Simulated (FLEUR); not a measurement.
# Magnetic state of GdS from several starts, part 2 of 3

Aim: find out whether GdS carries moments, and which collinear order costs least.

FLEUR MaX-R8.1; LDA (VWN) with U = 6.7 eV, J = 0.7 eV on Gd f; all-electron FLAPW, Dirac cores, scalar-relativistic bands.

So far, largest spin moment in the muffin-tin sphere (μB): step 2 (order 1, typed as ferro +) 7.06.

## (3) Run 2 (antiferro q=(0,0,1/2) +-)

Another pattern of signs weighs the neighbour shells otherwise.

This order needs a doubled cell of 4 atoms. The mesh is halved along the doubled vector, so that both cells sample the same points. The k list default-1 (kpts.xml, not shown) is a Γ-centred 6×6×3 mesh.

inp.xml

```
<?xml version="1.0" encoding="UTF-8" standalone="no"?>
<fleurInput fleurInputVersion="0.39">
   <comment>
      GdS
   </comment>
   <calculationSetup>
      <cutoffs Kmax="3.69" Gmax="11.1" GmaxXC="11.1" numbands="0"/>
      <scfLoop itmax="130" minDistance="0.0001" maxIterBroyd="15" imix="Anderson" alpha="0.05" precondParam="0.0" spinf="2.0" sdNocoIR="T"/>
      <coreElectrons ctail="T" frcor="F" kcrel="0" coretail_lmax="0"/>
      <xcFunctional name="vwn" relativisticCorrections="F"/>
      <magnetism jspins="2"/>
      <soc l_soc="F" theta="0.0" phi="0.0" spav="F"/>
      <expertModes spex="0" secvar="F"/>
      <geometryOptimization l_f="F" forcealpha="1.0" forcemix="BFGS" epsdisp="0.00001" epsforce="0.00001"/>
      <ldaU l_linMix="F" mixParam="0.05" spinf="1.0"/>
   </calculationSetup>
   <cell>
      <bzIntegration valenceElectrons="48.0" mode="hist" fermiSmearingEnergy="0.00293995">
         <kPointListSelection listName="default-1"/>
         <xi:include xmlns:xi="http://www.w3.org/2001/XInclude" href="kpts.xml"> </xi:include>
      </bzIntegration>
      <xi:include xmlns:xi="http://www.w3.org/2001/XInclude" href="sym.xml"> </xi:include>
      <bulkLattice scale="1.0">
         <bravaisMatrix>
            <row-1>    0.0000000000000000     5.2829153233779733     5.2829153233779733</row-1>
            <row-2>    5.2829153233779733     0.0000000000000000     5.2829153233779733</row-2>
            <row-3>   10.5658306467559466    10.5658306467559466     0.0000000000000000</row-3>
         </bravaisMatrix>
      </bulkLattice>
   </cell>
   <atomSpecies>
      <species name="Gadolinium7.000" element="Gd" atomicNumber="64">
         <mtSphere radius="2.8" gridPoints="925" logIncrement="0.014"/>
         <atomicCutoffs lmax="10" lnonsphr="8"/>
         <electronConfig flipSpins="F">
            <coreConfig>(1s1/2) (2s1/2) (2p1/2) (2p3/2) (3s1/2) (3p1/2) (3p3/2) (4s1/2) (3d3/2) (3d5/2) (4p1/2) (4p3/2) (4d3/2) (4d5/2)</coreConfig>
            <valenceConfig>(5s1/2) (5p1/2) (5p3/2) (6s1/2) (4f5/2) (4f7/2) (5d3/2) (5d5/2)</valenceConfig>
            <stateOccupation state="(4f5/2)" spinUp="2.5" spinDown="0.5"/>
            <stateOccupation state="(4f7/2)" spinUp="4.0" spinDown="0.0"/>
            <stateOccupation state="(5d3/2)" spinUp="0.4" spinDown="0.0"/>
            <stateOccupation state="(5d5/2)" spinUp="0.6" spinDown="0.0"/>
         </electronConfig>
         <energyParameters s="6" p="6" d="5" f="4"/>
         <ldaU l="3" U="6.7" J="0.7" l_amf="F"/>
         <lo type="SCLO" l="0" n="5" eDeriv="0"/>
         <lo type="SCLO" l="1" n="5" eDeriv="0"/>
      </species>
      <species name="Gadolinium-7.000" element="Gd" atomicNumber="64">
         <mtSphere radius="2.8" gridPoints="925" logIncrement="0.014"/>
         <atomicCutoffs lmax="10" lnonsphr="8"/>
         <electronConfig flipSpins="F">
            <coreConfig>(1s1/2) (2s1/2) (2p1/2) (2p3/2) (3s1/2) (3p1/2) (3p3/2) (4s1/2) (3d3/2) (3d5/2) (4p1/2) (4p3/2) (4d3/2) (4d5/2)</coreConfig>
            <valenceConfig>(5s1/2) (5p1/2) (5p3/2) (6s1/2) (4f5/2) (4f7/2) (5d3/2) (5d5/2)</valenceConfig>
            <stateOccupation state="(4f5/2)" spinUp="0.5" spinDown="2.5"/>
            <stateOccupation state="(4f7/2)" spinUp="0.0" spinDown="4.0"/>
            <stateOccupation state="(5d3/2)" spinUp="0.0" spinDown="0.4"/>
            <stateOccupation state="(5d5/2)" spinUp="0.0" spinDown="0.6"/>
         </electronConfig>
         <energyParameters s="6" p="6" d="5" f="4"/>
         <ldaU l="3" U="6.7" J="0.7" l_amf="F"/>
         <lo type="SCLO" l="0" n="5" eDeriv="0"/>
         <lo type="SCLO" l="1" n="5" eDeriv="0"/>
      </species>
      <species name="Sulfur (S)" element="S" atomicNumber="16">
         <mtSphere radius="2.03" gridPoints="671" logIncrement="0.017"/>
         <atomicCutoffs lmax="8" lnonsphr="6"/>
         <electronConfig flipSpins="F">
            <coreConfig>(1s1/2) (2s1/2) (2p1/2) (2p3/2)</coreConfig>
            <valenceConfig>(3s1/2) (3p1/2) (3p3/2)</valenceConfig>
            <stateOccupation state="(3p1/2)" spinUp="0.666667" spinDown="0.666667"/>
            <stateOccupation state="(3p3/2)" spinUp="1.333333" spinDown="1.333333"/>
         </electronConfig>
         <energyParameters s="3" p="3" d="3" f="4"/>
      </species>
   </atomSpecies>
   <atomGroups>
      <atomGroup species="Gadolinium7.000">
         <relPos label="                   1">.0000000000 .0000000000 .0000000000</relPos>
         <force calculate="T" relaxXYZ="TTT"/>
      </atomGroup>
      <atomGroup species="Gadolinium-7.000">
         <relPos label="                   2">.0000000000 .0000000000 1.000/2.000</relPos>
         <force calculate="T" relaxXYZ="TTT"/>
      </atomGroup>
      <atomGroup species="Sulfur (S)">
         <relPos label="                   3">1.000/2.000 1.000/2.000 1.000/4.000</relPos>
         <relPos label="                   4">1.000/2.000 1.000/2.000 -1.000/4.000</relPos>
         <force calculate="T" relaxXYZ="TTT"/>
      </atomGroup>
   </atomGroups>
   <output dos="F" band="F" slice="F">
      <bandDOS minEnergy="-.5*Htr" maxEnergy="0.5*Htr" sigma="0.015" storeEVData="T"/>
      <plotting iplot="0" polar="F">
         <plot TwoD="T" vec1="  1.0  0.0  0.0" vec2="  0.0  1.0  0.0" vec3="  0.0  0.0  1.0" zero="  0.0  0.0  0.0" file="plot"/>
      </plotting>
      <moessbauerParams electricFieldGradient="F" isomerShift="F" coreHyperfine="F" valenceHyperfine="F"/>
   </output>
</fleurInput>
```

crystal.txt

```
GdS
&input film=F cartesian=F /
0.00000000000  2.79559839630  2.79559839630
2.79559839630  0.00000000000  2.79559839630
5.59119679260  5.59119679260  0.00000000000
1.8897261246
1.0 1.0 1.0

4
64 0.00000000000  0.00000000000  0.00000000000 : 7.000
64 0.00000000000  0.00000000000  0.50000000000 : -7.000
16 0.50000000000  0.50000000000  0.25000000000
16 0.50000000000  0.50000000000  0.75000000000

&kpt div1=6 div2=6 div3=3 gamma=T /
```

Run with:

```console
$ OMP_NUM_THREADS=1 inpgen -f crystal.txt > inpgen.log  # inp.xml is then edited as shown
$ OMP_NUM_THREADS=1 mpirun -n 4 fleur_MPI > fleur.log
```

Output:

```text
[banner, memory and clock lines left out]
Welcome to FLEUR        (www.flapw.de)
      MaX-Release 8.1          (www.max-centre.eu)

 ========== k-point set info ==========
 Selected k-point list: default-1
 k-point list type: mesh
 0 x 0 x 0
 Number of k points: 36

 ------------Calculation Setup---------------------------
 Number of PE/node        :            4
 Number of OMP-threads    :            1
 k-points in parallel     :            4
 pe's per k-point         :            1
 No of k-point loops      :            9
 Eigenvalue solver        :       lapack
 Number of basis functions:          542
 Approximate size of matrices (H+S) per k-point:         0.004 GB
 Iteration:     1   Distance:      23.39228816 me/bohr^3
 Iteration:     2   Distance:      22.34913940 me/bohr^3
 Iteration:     3   Distance:       7.05911184 me/bohr^3
 Iteration:     4   Distance:       3.46634223 me/bohr^3
 Iteration:     5   Distance:       1.30699357 me/bohr^3
 Iteration:     6   Distance:       0.29941031 me/bohr^3
 Iteration:     7   Distance:       0.23132485 me/bohr^3
 Iteration:     8   Distance:       0.06157343 me/bohr^3
 Iteration:     9   Distance:       0.04512841 me/bohr^3
 Iteration:    10   Distance:       0.00851484 me/bohr^3
 Iteration:    11   Distance:       0.00250101 me/bohr^3
 Iteration:    12   Distance:       0.00233693 me/bohr^3
 Iteration:    13   Distance:       0.00021374 me/bohr^3
 Iteration:    14   Distance:       0.00009065 me/bohr^3

 ********************************************************************
 Run finished successfully
 Stop message:
   all done
 ********************************************************************

--- out.xml (last complete iteration) ---
<iteration numberForCurrentRun="   14" overallNumber="   14">
         [... left out ...]
         <bandgap value="0.0000001389" units="eV"/>
         <sumValenceSingleParticleEnergies value="-7.3902292148" units="Htr"/>
         <FermiEnergy value="0.3717791456" units="Htr"/>
         <valenceDensity>
            <mtCharges spin="1">
               <mtCharge atomType="1" total="11.6341777" s="1.0710541" p="2.9996187" d="0.5700789" f="6.9870983"/>
               <mtCharge atomType="2" total="4.4962936" s="1.0607807" p="2.9737996" d="0.3919392" f="0.0634311"/>
               <mtCharge atomType="3" total="2.0297485" s="0.6897938" p="1.3127921" d="0.0258843" f="0.0010653"/>
            </mtCharges>
            <mtCharges spin="2">
               <mtCharge atomType="1" total="4.4962936" s="1.0607807" p="2.9737996" d="0.3919392" f="0.0634311"/>
               <mtCharge atomType="2" total="11.6341777" s="1.0710541" p="2.9996187" d="0.5700789" f="6.9870983"/>
               <mtCharge atomType="3" total="2.0297485" s="0.6897938" p="1.3127921" d="0.0258843" f="0.0010653"/>
            </mtCharges>
            <spinDependentCharge spin="1" total="24.0000000" interstitial="3.8100317" mtSpheres="20.1899683"/>
            <spinDependentCharge spin="2" total="24.0000000" interstitial="3.8100317" mtSpheres="20.1899683"/>
            <totalCharge value="48.0000000000"/>
         </valenceDensity>
         [... left out ...]
         <magneticMomentsInMTSpheres units="muBohr">
            <globalMagMoment atomType="1" vec="0.00000   0.00000   7.13789"/>
            <localMagMoment atomType="1" vec="0.00000   0.00000   7.13789"/>
            <globalMagMoment atomType="2" vec="0.00000   0.00000  -7.13789"/>
            <localMagMoment atomType="2" vec="0.00000   0.00000  -7.13789"/>
            <globalMagMoment atomType="3" vec="0.00000   0.00000   0.00000"/>
            <localMagMoment atomType="3" vec="0.00000   0.00000   0.00000"/>
         </magneticMomentsInMTSpheres>
         [... left out ...]
         <totalEnergy value="   -23342.3765735562" units="Htr">
            <sumOfEigenvalues value="   -14315.1481742383">
               <coreElectrons value="-14307.7579450236"/>
               <valenceElectrons value="-7.3902292148"/>
            </sumOfEigenvalues>
            <densityCoulombPotentialIntegral value="-38984.8488375994"/>
            <densityEffectivePotentialIntegral value="-39694.0370980257"/>
            <chargeDenXCDenIntegral value="-534.6461176583"/>
            <FockExchangeEnergyValence value="0.0000000000"/>
            <FockExchangeEnergyCore value="0.0000000000"/>
         [... left out ...]
            <dftUCorrection value="-1.5379496296"/>
            <tkbTimesEntropy value="0.0007100313"/>
            <freeEnergy value="-23342.3772835875"/>
            <extrapolationTo0K value="-23342.3769285719"/>
         </totalEnergy>
         [... left out ...]
         <ldaUDensityMatrixConvergence>
            <distance spin="1" distance="0.000002"/>
            <distance spin="2" distance="0.000002"/>
         </ldaUDensityMatrixConvergence>
         <densityConvergence units="me/bohr^3">
            <chargeDensity spin="1" distance="0.0000576174"/>
            <chargeDensity spin="2" distance="0.0000576209"/>
            <overallChargeDensity distance="0.0000711529"/>
            <spinDensity distance="0.0000906484"/>
         </densityConvergence>
      </iteration>
```

Run time: 40 s. Hardware: 4 MPI ranks of Arm Neoverse V1, shared host; peak memory 0.44 GiB.

Spin moment in the muffin-tin sphere by atom:

| atom | spin moment in the muffin-tin sphere (μB) |
| --- | --- |
| Gd1 | 7.14 |
| Gd2 | -7.14 |
| S3 | 0.00 |
| S4 | 0.00 |

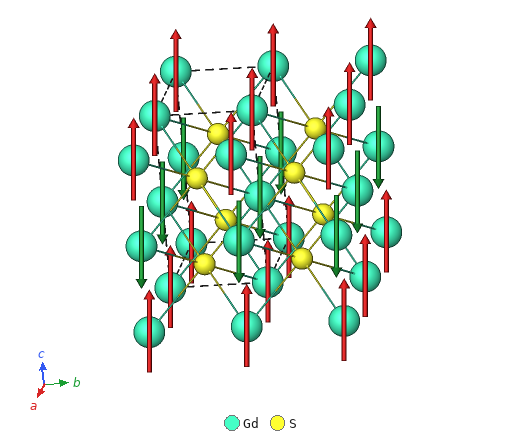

Spin moment in the muffin-tin sphere as arrows, the longest 7.14 μB. Up and down stand for the sign. Arrows give size and sign along the axis of quantisation, drawn up and down the page. The two directions have two colours. Bonds to atoms that aren't drawn are left out. 2×2×1 cells are drawn. Some periodic images of atoms are drawn too.

Numbers from this step:

* free energy: -635178.4442 eV
* program's band gap on this mesh (in a metal only a level spacing): 1.39e-7 eV
* magnetization: 0 μB
* final state: antiferromagnetic

It lies 23.7 meV a seeded atom under the first start, and its largest moment is 7.14 μB against 7.06 μB.

## (4) Start 3: antiferro q=(0,1/2,1/2) +-

An opposed order shows whether neighbours prefer unlike signs.

This order needs a doubled cell of 4 atoms. The mesh is halved along the doubled vector, so that both cells sample the same points. The k list default-1 (kpts.xml, not shown) is a Γ-centred 6×3×6 mesh.

Edit inp.xml of step 3 so:

```diff
@@ -25,4 +25,4 @@
             <row-1>    0.0000000000000000     5.2829153233779733     5.2829153233779733</row-1>
-            <row-2>    5.2829153233779733     0.0000000000000000     5.2829153233779733</row-2>
-            <row-3>   10.5658306467559466    10.5658306467559466     0.0000000000000000</row-3>
+            <row-2>   10.5658306467559466     0.0000000000000000    10.5658306467559466</row-2>
+            <row-3>   10.5658306467559466     5.2829153233779733     5.2829153233779733</row-3>
          </bravaisMatrix>
@@ -81,3 +81,3 @@
       <atomGroup species="Gadolinium-7.000">
-         <relPos label="                   2">.0000000000 .0000000000 1.000/2.000</relPos>
+         <relPos label="                   2">.0000000000 1.000/2.000 .0000000000</relPos>
          <force calculate="T" relaxXYZ="TTT"/>
@@ -85,4 +85,7 @@
       <atomGroup species="Sulfur (S)">
-         <relPos label="                   3">1.000/2.000 1.000/2.000 1.000/4.000</relPos>
-         <relPos label="                   4">1.000/2.000 1.000/2.000 -1.000/4.000</relPos>
+         <relPos label="                   3">1.000/2.000 .0000000000 1.000/2.000</relPos>
+         <force calculate="T" relaxXYZ="TTT"/>
+      </atomGroup>
+      <atomGroup species="Sulfur (S)">
+         <relPos label="                   4">1.000/2.000 1.000/2.000 1.000/2.000</relPos>
          <force calculate="T" relaxXYZ="TTT"/>
```

crystal.txt

```
GdS
&input film=F cartesian=F /
0.00000000000  2.79559839630  2.79559839630
5.59119679260  0.00000000000  5.59119679260
5.59119679260  2.79559839630  2.79559839630
1.8897261246
1.0 1.0 1.0

4
64 0.00000000000  0.00000000000  0.00000000000 : 7.000
64 0.00000000000  0.50000000000  0.00000000000 : -7.000
16 0.50000000000  0.00000000000  0.50000000000
16 0.50000000000  0.50000000000  0.50000000000

&kpt div1=6 div2=3 div3=6 gamma=T /
```

Output:

```text
[banner, memory and clock lines left out]
Welcome to FLEUR        (www.flapw.de)
      MaX-Release 8.1          (www.max-centre.eu)

 ========== k-point set info ==========
 Selected k-point list: default-1
 k-point list type: mesh
 0 x 0 x 0
 Number of k points: 36

 [... set-up left out ...]
 Iteration:     1   Distance:      23.36128714 me/bohr^3
 Iteration:     2   Distance:      22.32233829 me/bohr^3
 Iteration:     3   Distance:       7.09234646 me/bohr^3
 Iteration:     4   Distance:       3.56656297 me/bohr^3
 Iteration:     5   Distance:       1.30867511 me/bohr^3
[...]
[... left out ...]
            <freeEnergy value="-23342.3761485945"/>
            <extrapolationTo0K value="-23342.3757737082"/>
         </totalEnergy>
         [... left out ...]
         <ldaUDensityMatrixConvergence>
            <distance spin="1" distance="0.000001"/>
            <distance spin="2" distance="0.000001"/>
         </ldaUDensityMatrixConvergence>
         <densityConvergence units="me/bohr^3">
            <chargeDensity spin="1" distance="0.0000608792"/>
            <chargeDensity spin="2" distance="0.0000608792"/>
            <overallChargeDensity distance="0.0000920753"/>
            <spinDensity distance="0.0000796696"/>
         </densityConvergence>
      </iteration>
```

Elapsed: 46 s, on 4 MPI ranks; peak memory 0.46 GiB.

Spin moment in the muffin-tin sphere by atom:

```csv
atom,spin moment in the muffin-tin sphere (μB)
Gd1,7.09
Gd2,-7.09
S3,0.01
S4,-0.01
```

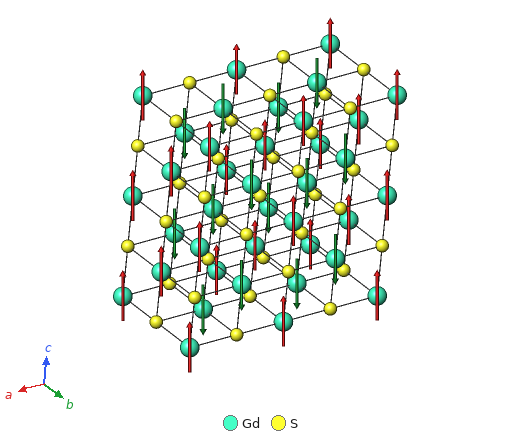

Spin moment in the muffin-tin sphere as arrows, the longest 7.09 μB. Up and down stand for the sign. Arrows give size and sign along the axis of quantisation, drawn up and down the page. The two directions have two colours. 2×1×2 conventional cells are drawn. Some periodic images of atoms are drawn too.

This step gave:

| Quantity | Value |
| --- | --- |
| free energy | -635178.4133 eV |
| program's band gap on this mesh (in a metal only a level spacing) | 0 eV |
| magnetization | 0 μB |
| final state | antiferromagnetic |

It lies 8.23 meV a seeded atom under the first start, and its largest moment is 7.09 μB against 7.06 μB.

[end of part 2 of 3]

[Logs and program files are shortened in this print: banners, set-up blocks, solver, clock and traceback lines can be left out without a mark of their own.]

[Logs are printed without paths, hosts, clocks, repeated set-up lines and the standing remarks that a program may print on its own settings, such as how far it seeks lower states.]

[Hosts, paths, dates, database ids (printed as entryN), source tags and the programs' standing remarks are cut or masked in the printed files.]

[Where a cell is said to come from a database of computed structures, the database is the Materials Project.]
